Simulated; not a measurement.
# LaBe: what a guessed cell relaxes into, part 2 of 2

The task: take a trial cell of LaBe to zero force and stress.

DFT PBE, scalar-relativistic, plane waves, PAW. Earlier steps stand in the parts before.

## Step 4: Relaxation on the finer mesh

The end of the coarse run is made exact in the group found at a tolerance of 0.06 Å and reduced to its primitive cell.

Contents of input.yaml:

```yaml
crystal:
  lattice:
    - [5.0893592706, 0.0, 0.0]
    - [-2.5446796353, 4.4075144173, 0.0]
    - [0.0, 0.0, 4.1484036212]
  atoms:
    - { symbol: La, position: [0.3333333333, 0.6666666667, 0.25] }
    - { symbol: La, position: [0.6666666667, 0.3333333333, 0.75] }
    - { symbol: Be, position: [0.0, 0.0, 0.0] }
    - { symbol: Be, position: [0.0, 0.0, 0.5] }
basis:
  ecutwfc: 420
kpoints:
  mp_grid: { grid: [12, 12, 12] }
hamiltonian:
  xc: pbe
scf:
  occupations: { method: gaussian, width: 0.1 }
output:
  forces: true
  stress: true
  eigenvalues: true
  write_density: true
  write_potential: true
  elf: true
  volumetric_format: npy
relax:
  adjacent_minimum: "off"
  f_tol: 0.01
  max_steps: 80
  cell: { stress_tol: 0.05 }
```

Started as:

```sh
dft run input.yaml --threads 1 --pin off --max-ram 2560MiB --backend cpu --events-out ev --progress --plain --runs-dir out
```

Log (excerpt; [...] marks lines left out):

```text
Warning: RAYON_NUM_THREADS=1 ignored (pool sized by the plan → 1); use --threads N
[...]
Pseudopotentials: kind: paw
Pseudopotential: La, paw, valence charge 11, recommended cutoff 420 eV (normal), La.paw
Pseudopotential: Be, paw, valence charge 2, recommended cutoff 420 eV (normal), Be.paw
Functional definition: PBE
[...]
Crystal: 4 atoms, lattice volume = 93.055 Å³
[...]
  cell:  # Å, volume = 91.6958 Å³
    - [5.059883287990425, 0.0, 0.0]
    - [-2.5299416439952127, 4.381987467584041, 0.0]
    - [0.0, 0.0, 4.135594960920811]
  atoms:
    - { symbol: La, position: [0.33333333333333326, 0.6666666666666666, 0.25] }
    - { symbol: La, position: [0.6666666666666667, 0.33333333333333326, 0.75] }
    - { symbol: Be, position: [4.0762377124318634e-36, 1.0924127308705908e-35, 1.0639247910526858e-35] }
    - { symbol: Be, position: [4.802415645603622e-36, 1.1834471251098066e-35, 0.5] }
```

Run time: 58 s. Hardware: 1 thread of Arm Neoverse V2, shared host; peak memory 0.5 GiB.

The steps of the relaxation:

| step | energy from step 1 (eV/cell) | largest force component (eV/Å) | pressure (GPa) | volume (Å³) |
| --- | --- | --- | --- | --- |
| 1 | 0.0000 | 0.0000 | -0.70 | 93.05 |
| 2 | -0.0015 | 0.0000 | 0.46 | 90.80 |
| 3 | -0.0033 | 0.0000 | -0.02 | 91.70 |
| 4 | -0.0032 | 0.0000 | -0.02 | 91.70 |

Step 1 is the start. Step 4 repeats the geometry before it on a plane-wave basis chosen anew for that cell, so its energy need not be comparable with the rows above.

|  | before | after | change |
| --- | --- | --- | --- |
| a (Å) | 5.089 | 5.060 | -0.6 % |
| b (Å) | 5.089 | 5.060 | -0.6 % |
| c (Å) | 4.148 | 4.136 | -0.3 % |
| volume (Å³/atom) | 23.26 | 22.92 | -1.5 % |
| shortest distance (Å) | 2.074 | 2.068 | -0.3 % |
| space group (0.01 Å) | P6_3/mmc | P6_3/mmc | same |

The run keeps the 24 symmetry operations of the start, so it could not have lowered the symmetry.

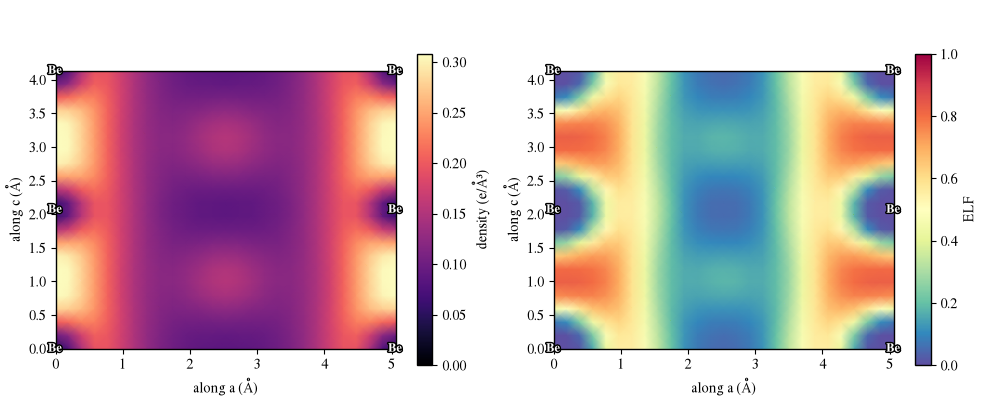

Density (left) and ELF (right) in a lattice plane of the grid's cell (edges 5.06 and 4.14 Å, at 0.000 of the third edge), which holds Be. Only atoms in the plane are labelled. Both are smooth fields of the valence electrons: close to the nuclei they are not physical.

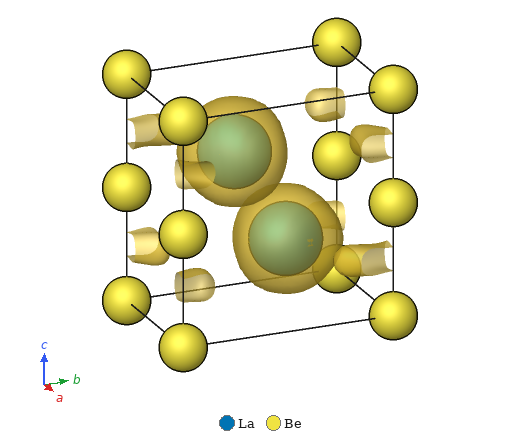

Surface of ELF = 0.77, drawn in one cell.

The highest ELF values outside the cores: 0.83 on the Be–Be line, 1.0 Å from Be.

## Step 5: A run with other settings

Edit input.yaml of step 4 so:

```diff
@@ -18,14 +18,11 @@
   occupations: { method: gaussian, width: 0.1 }
+  max_iter: 50
 output:
   forces: true
+  eigenvalues: true
   stress: true
-  eigenvalues: true
-  write_density: true
-  write_potential: true
-  elf: true
-  volumetric_format: npy
 relax:
   adjacent_minimum: "off"
-  f_tol: 0.01
-  max_steps: 80
+  f_tol: 1.0e-09
+  max_steps: 30
   cell: { stress_tol: 0.05 }
```

Started as:

```sh
dft run input.yaml --threads 1 --pin off --max-ram 2560MiB --backend cpu --events-out ev --progress --plain --runs-dir out
```

Log (excerpt; [...] marks lines left out):

```text
Warning: RAYON_NUM_THREADS=1 ignored (pool sized by the plan → 1); use --threads N
[...]
Pseudopotentials: kind: paw
Pseudopotential: La, paw, valence charge 11, recommended cutoff 420 eV (normal), La.paw
Pseudopotential: Be, paw, valence charge 2, recommended cutoff 420 eV (normal), Be.paw
Functional definition: PBE
[...]
Crystal: 4 atoms, lattice volume = 93.055 Å³
[...]
  cell:  # Å, volume = 91.6958 Å³
    - [5.059883393100272, 2.8840074642947627e-34, 0.0]
    - [-2.529941696550136, 4.381987558611837, 0.0]
    - [0.0, 0.0, 4.135595198863401]
  atoms:
    - { symbol: La, position: [0.33333333333333337, 0.6666666666666669, 0.25] }
    - { symbol: La, position: [0.6666666666666667, 0.33333333333333337, 0.7500000000000001] }
    - { symbol: Be, position: [1.695588388451424e-35, 2.3071529290001282e-35, 2.9016130665073258e-36] }
    - { symbol: Be, position: [1.3448726030995255e-35, 1.9999118484427748e-35, 0.5] }
```

It took 53 s on 1 thread of Arm Neoverse V2, shared host; peak memory 0.49 GiB.

## Step 6: Checking the result

The run converged and reported no error. Convergence says nothing about whether the input makes sense.

Look at the input: relax.f_tol is 1.0e-09. What could go wrong: force tolerance out of reach. Here it did no harm, as the sound run's energy shows (within 1 meV an atom).

To undo it: set relax.f_tol to 0.01.

| run | ending | energy change | pressure (GPa) | gap (eV) | force (eV/Å) | cycles | time |
| --- | --- | --- | --- | --- | --- | --- | --- |
| step 4 | converged | 0 | 0.0 | 0.00 | 0.00 | - | 58 s |
| altered | converged | 0.0 meV/atom | 0.0 | 0.00 | 0.00 | - | 53 s |

Energy and cycle count are those of the reference, so the change (convergence setting) left the result and the number of cycles as they were.

## Step 7: Results

The summary covers parts 1 to 2. Changes of volume or cell count from the first structure of part 1.

| quantity | value |
| --- | --- |
| symmetry at the end (tolerance 0.05 Å) | space group P6_3/mmc (No. 194) |
| conventional cell | a = 5.060 Å, b = 5.060 Å, c = 4.136 Å, α = 90.00°, β = 90.00°, γ = 120.00° |
| volume | 22.92 Å³/atom |
| energy over the elements | +0.11 eV/atom |
| gap on the mesh | none (metal) |

**Reading.** The space group P6_3/mmc (No. 194) is kept, and the volume per atom grows by 47.4 % from the first guess. The formation energy is positive, so the separate elements lie lower. No finished test with a distortion of lower symmetry is shown, so the end may be a saddle point. Spin-orbit coupling is left out for La.
